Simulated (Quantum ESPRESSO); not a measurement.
# Fixed-spin-moment curve of SrMn2P2, part 2 of 2

Wanted: E(M) for SrMn2P2 from a parallel start.

Quantum ESPRESSO 7.5; PBEsol; plane waves with GBRV 1.5 PBEsol potentials, no spin-orbit coupling.

So far, absolute magnetization (μB): step 2 (the free run) 4.59; step 4 (tot magnetization 0.548, fixed moment 0.548 μB a cell) 0.744.

## (5) Moment fixed at 1.097 μB

The input, pw.in:

```
&CONTROL
  calculation = 'scf'
  prefix = 'pwscf'
  outdir = './tmp'
  pseudo_dir = './pseudo'
  disk_io = 'nowf'
/
&SYSTEM
  ibrav = 0
  nat = 5
  ntyp = 3
  ecutwfc = 40
  ecutrho = 280
  nbnd = 38
  occupations = 'smearing'
  smearing = 'fd'
  degauss = 0.00999582
  nspin = 2
  starting_magnetization(1) = 0
  starting_magnetization(2) = 0.0366
  starting_magnetization(3) = 0
  tot_magnetization = 1.097
/
&ELECTRONS
  conv_thr = 1d-08
  electron_maxstep = 150
  mixing_beta = 0.3
/
ATOMIC_SPECIES
Sr     87.6200 sr_pbesol_v1.uspp.F.UPF
Mn     54.9380 mn_pbesol_v1.5.uspp.F.UPF
P      30.9738 p_pbesol_v1.5.uspp.F.UPF
CELL_PARAMETERS angstrom
   3.8517263772    0.0000000000    0.0000000000
  -1.9258631886    3.3356928911    0.0000000000
   0.0000000000    0.0000000000    7.1257470000
ATOMIC_POSITIONS crystal
Sr      0.0000000000    0.0000000000    0.0000000000
Mn      0.6666666700    0.3333333300    0.3877740000
Mn      0.3333333300    0.6666666700    0.6122260000
P       0.6666666700    0.3333333300    0.7059410000
P       0.3333333300    0.6666666700    0.2940590000
K_POINTS automatic
8 8 4 0 0 0
```

Command:

```
$ OMP_NUM_THREADS=1 mpirun -n 2 pw.x -nk 2 -in pw.in > pw.out
```

What it wrote:

```text
     [... lines left out ...]
Program PWSCF v.7.5 starts
     [... lines left out ...]
     number of atoms/cell      =            5
     [... lines left out ...]
     number of electrons       =        50.00 (up:  25.55, down:  24.45)
     number of Kohn-Sham states=           38
     kinetic-energy cutoff     =      40.0000  Ry
     charge density cutoff     =     280.0000  Ry
     scf convergence threshold =      1.0E-08
     [... lines left out ...]
     12 Sym. Ops., with inversion, found
     [... lines left out ...]
     number of k points=    35  Fermi-Dirac smearing, width (Ry)=  0.0100
     [... lines left out ...]
     iteration # 14     ecut=    40.00 Ry     beta= 0.30
     [... lines left out ...]
     Magnetic moment per site  (integrated on atomic sphere of radius R)
     atom   1 (R=0.327)  charge=  8.0822  magn= -0.0191
     atom   2 (R=0.243)  charge= 12.8307  magn=  0.5903
     atom   3 (R=0.243)  charge= 12.8307  magn=  0.5903
     atom   4 (R=0.243)  charge=  2.6445  magn= -0.0360
     atom   5 (R=0.243)  charge=  2.6445  magn= -0.0360
     [... lines left out ...]
     the spin up/dw Fermi energies are    10.6201   10.8091 ev
!    total energy              =    -523.39604607 Ry
     estimated scf accuracy    <          1.7E-09 Ry
     smearing contrib. (-TS)   =      -0.02802804 Ry
     [... lines left out ...]
     total magnetization       =     1.10 Bohr mag/cell
     absolute magnetization    =     1.47 Bohr mag/cell
     convergence has been achieved in  14 iterations
```

Elapsed: 100 s, on 2 MPI ranks of Arm Neoverse V1, shared host; peak memory 0.41 GiB.

This step gave:

```yaml
magnetization: 1.097 μB
absolute_magnetization: 1.473 μB
half_the_difference_of_the_two_fermi_energies: -94.5 meV
largest_moment: 0.5903 μB
```

## (6) What a mistake does

As a test, an input with a fault in it is run.

pw.in: that of step 5 with these lines changed.

```diff
@@ -10,3 +10,3 @@
   nat = 5
-  ntyp = 3
+  ntyp = 4
   ecutwfc = 40
@@ -19,5 +19,4 @@
   starting_magnetization(1) = 0
-  starting_magnetization(2) = 0.0366
+  starting_magnetization(2) = 0.2333
   starting_magnetization(3) = 0
-  tot_magnetization = 1.097
 /
@@ -25,3 +24,3 @@
   conv_thr = 1d-08
-  electron_maxstep = 150
+  electron_maxstep = 75
   mixing_beta = 0.3
```

What it wrote:

```text
     [... lines left out ...]
Program PWSCF v.7.5 starts
     Error in routine  card_atomic_species (5010):
     cannot read atomic specie from: CELL_PARAMETERS angstrom
 %%%%%%%%%%%%%%%%%%%%%%%%%%%%%%%%%%%%%%%%%%%%%%%%%%%%%%%%%%%%%%%%%%%%%%%%%%%%%%
     stopping ...
```

Elapsed: 0.49 s, on 2 MPI ranks; peak memory 0.05 GiB.

The input was rejected at the start.

The program's message: “card_atomic_species (5010): cannot read atomic specie from: CELL_PARAMETERS angstrom”

The fault put into the input: a wrong number of types.

## (7) The curve

The runs not shown differ in the target, the start and the number of states alone. The point at 4.06 μB is the free run, entered with slope zero.

Table of energy over the lowest by total spin moment:

```csv
total spin moment (μB a cell),energy over the lowest (meV a cell)
0.00,361
0.55,347
1.10,307
1.65,246
2.19,172
2.74,97.7
3.29,36.8
3.84,3.29
4.06,0
4.39,7.32
4.94,54.0
5.48,146
```

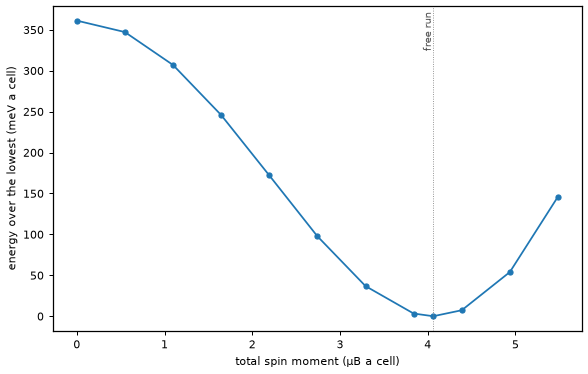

Energy over the lowest against total spin moment.

The dE/dM by total spin moment:

```csv
total spin moment (μB a cell),dE/dM (meV/μB)
0.00,-0.00965
0.55,-50.5
1.10,-94.5
1.65,-126
2.19,-139
2.74,-128
3.29,-89.9
3.84,-29.2
4.06,0
4.39,45.3
4.94,126
5.48,211
```

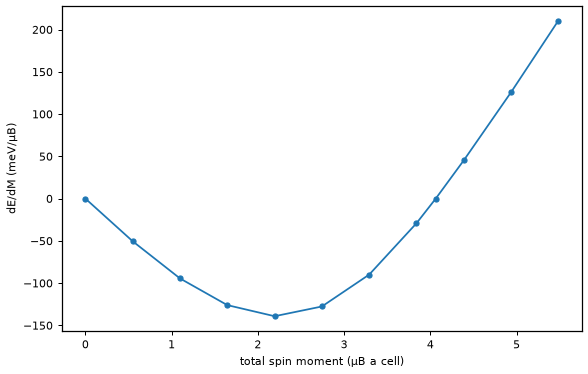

dE/dM, plotted against total spin moment.

The largest site moment by total spin moment:

```csv
total spin moment (μB a cell),largest site moment (μB)
0.00,3.2e-5
0.55,0.297
1.10,0.590
1.65,0.875
2.19,1.15
2.74,1.41
3.29,1.64
3.84,1.86
4.06,1.94
4.39,2.06
4.94,2.24
5.48,2.42
```

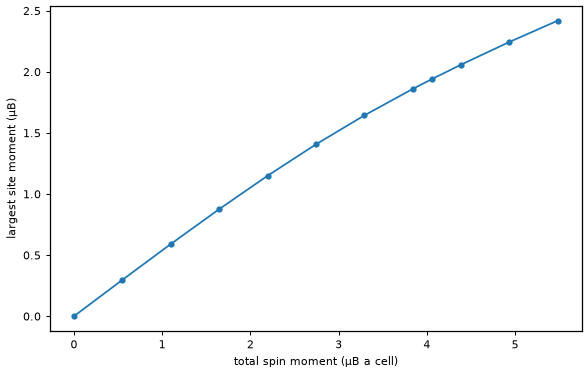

Largest site moment against total spin moment.

## (8) Summary of results

| Property | Result |
| --- | --- |
| moment of the free run | 4.06 μB a cell |
| energy at zero total moment | 361 meV a cell over the lowest |
| ΔE/ΔM² from the lowest point to 4.39 and to 3.84 μB | 69 and 66 meV/μB² |

**Reading.** At zero total moment the site moments vanish, so the 361 meV a cell is the energy of forming them. The points show one minimum alone. All runs start parallel; opposed orders may lie lower. Energies are free energies at an electronic temperature of 1580 K, which lowers moments and differences where the moments are itinerant.

[Logs and program files are shortened in this print: banners, set-up blocks, solver, clock and traceback lines can be left out without a mark of their own.]

[Logs are printed without paths, hosts, clocks, repeated set-up lines and the standing remarks that a program may print on its own settings, such as how far it seeks lower states.]

[Hosts, paths, dates, database ids (printed as entryN), source tags and the programs' standing remarks are cut or masked in the printed files.]

[Where a cell is said to come from a database of computed structures, the database is the Materials Project.]
